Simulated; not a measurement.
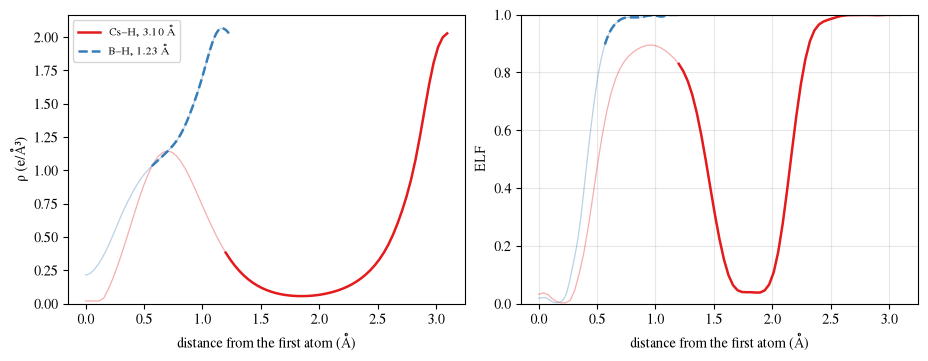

Figure. CsBH4. Valence charge density (pseudo) and ELF along straight lines between neighbouring atoms. Thin, pale parts lie inside the atomic spheres.

Space group I-4m2; a structure from a database of computed crystals, not necessarily the ambient phase; started from the database structure prototype, which need not be the ambient phase; changed on purpose from its base cell (uniaxial x strain -0.9%).

Level of theory: DFT, r2SCAN, plane waves, PAW.

Core electrons are frozen (PAW), and the valence fields are smoothed inside the atomic spheres.

> Compare the contacts.

Cs–H (3.10 Å): ρ at the midpoint is about 0.1 e/Å³; the ELF climbs to about 1 towards the hydrogen.
B–H (1.23 Å): ρ at the midpoint is about 1.1 e/Å³; the ELF climbs to about 1 towards the hydrogen: a covalent bond by its length.

The r2SCAN single point behind this (6 atoms in its input) took 7.2 s (wall time) on 4 threads of Arm Neoverse N1, with a peak memory of 0.59 GiB. The host was shared, so the time is rough. The program was a development build.
